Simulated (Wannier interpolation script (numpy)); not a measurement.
# Spin Hall conductivity of LaBi

LaBi (space group Fm3̄m, No. 225), with a = 6.565 Å. Bands with spin–orbit coupling from PBEsol in the unnamed code were turned into Wannier functions on 4 × 4 × 4 k-points and interpolated to 56 × 56 × 56 for the sum, with Fermi occupations at 300 K. σ^z_xy is the flow along x of spin along z, driven by a field along y. Values are in (ħ/e) S/cm and double in the other common unit, ħ/2e. In this cubic crystal one number holds for every such set of perpendicular axes, up to the sign.

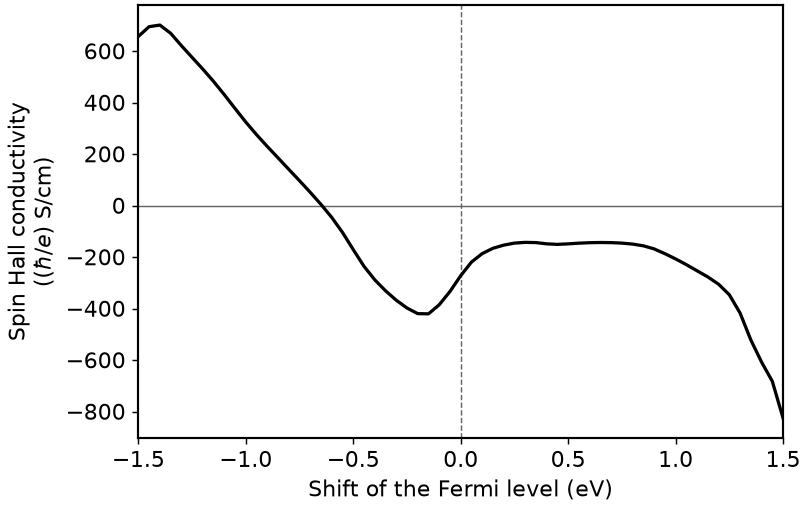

## Read from the plot

1. How large is the spin Hall conductivity at the Fermi level?
2. Does the sign change within the plot, and where?
3. Would a small change of filling matter?

## Answers

1. −272 (ħ/e) S/cm.
2. Yes, at about −0.65 eV.
3. Yes: within ±0.1 eV the value runs from −385 to −187 (ħ/e) S/cm.

Other potentials or Wannier functions can move such values by a tenth or more. The horizontal axis shifts the Fermi level through fixed bands, a rough stand-in for doping or alloying. Only the intrinsic part is computed, which comes from the bands of the perfect crystal; scattering at impurities adds to it in experiment.

Run time: 31 s on 2 threads of Arm Neoverse V2, shared host (Wannier interpolation script, sums over meshes up to 56×56×56, PBEsol, spin-orbit, LaBi, 2 atoms, k-mesh 4×4×4, cutoff 420 eV). The earlier runs whose files it reads are not counted.
